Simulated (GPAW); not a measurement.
# B K edge of Be2B (Fm-3m): cell size and cost

How large a supercell does the B K edge of Be2B (Fm-3m) need, and what does it cost? The absorber has 8 Be at 2.02 Å (cubic, site symmetry m-3m).

The runs were made apart and are set side by side; the one with the holes farthest apart serves as the reference. All curves get a further Gaussian of 1.5 eV full width, so that line shapes and meshes matter less.

## 1. Cost and result by level

| run | hole distance (Å) | k mesh | core time | raw zero (eV) | zero less the added terms (eV) | r.m.s. from the reference after the best shift (%) |
| --- | --- | --- | --- | --- | --- | --- |
| GPAW LDA, 18 atoms | 5.7 | 6×7×7 | 16 min | 189.1 | 183.5 | 7 |
| GPAW LDA, 24 atoms | 6.6 | 6×6×6 | 7.1 min | 189.0 | 183.5 | - |

Times are from shared hosts. The zero: total-energy differences, less 5.6 eV, the free-atom term for the hole's spin; LDA puts this hole about 2 eV below PBE, itself good to a few eV.

```
E (eV)  GPAW LDA, 18 atoms  GPAW LDA, 24 atoms
  -2.0                0.00                0.00
  -0.5                0.27                0.23
   1.0                0.59                0.54
   2.5                0.17                0.16
   4.0                0.22                0.23
   5.5                0.97                1.02
   7.0                1.11                1.21
   8.5                1.53                1.37
  10.0                1.92                1.85
  11.5                1.84                2.01
  13.0                1.69                1.75
  14.5                1.25                1.19
  16.0                0.76                0.76
  17.5                0.53                0.54
  19.0                0.48                0.46
  20.5                0.38                0.39
  22.0                0.35                0.37
  23.5                0.50                0.51
  25.0                0.57                0.57
  26.5                0.48                0.49
  28.0                0.36                0.37
  29.5                0.33                0.32
```

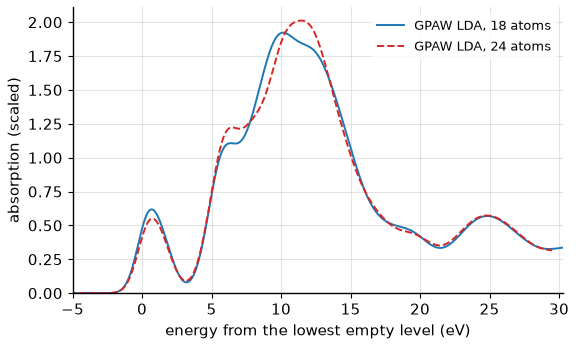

The spectra after the common broadening.

## 2. Reading

The smallest cell differs from the reference by 7 % r.m.s. after a shift of 0.0 eV, so it already gives the shape. Its highest intensity below 16 eV lies at 10.2 eV against 11.4 eV. Whether the reference itself is converged wasn't tested.

 Lifetime broadening is put in by hand, and intensities beyond about 20 eV depend on it. Some cells keep the holes under 6.5 Å apart, so shapes are probably not fully converged. The structures are entries of the Crystallography Open Database, used as given.

Measured cost of this study's runs, whether or not they are used above (GPAW, LDA, Be2B, cutoff 500 eV), on shared hosts:

| run | atoms | k-mesh | spectrum's k-mesh | empty bands | core hole | hardware | wall time |
| --- | --- | --- | --- | --- | --- | --- | --- |
| SCF | 3 | 9×9×9 | – | – | – | 4 MPI ranks of Arm Neoverse V1 | 3.9 s |
| SCF | 24 | 5×5×5 | – | – | – | 4 MPI ranks of Arm Neoverse V1 | 19 s |
| core-level spectrum | 24 | 5×5×5 | 6×6×6 | 124 | XCH | 4 MPI ranks of Arm Neoverse V1 | 1.8 min |
| SCF | 3 | 9×9×9 | – | – | – | 4 MPI ranks of Arm Neoverse V2 | 3.2 s |
| SCF | 18 | 5×5×5 | – | – | – | 4 MPI ranks of Arm Neoverse V2 | 23 s |
| core-level spectrum | 18 | 5×5×5 | 6×7×7 | 94 | XCH | 4 MPI ranks of Arm Neoverse V2 | 3.9 min |

[Logs are printed without paths, hosts, clocks, repeated set-up lines and the standing remarks that a program may print on its own settings, such as how far it seeks lower states.]

[Hosts, paths, dates, database ids (printed as entryN), source tags and the programs' standing remarks are cut or masked in the printed files.]
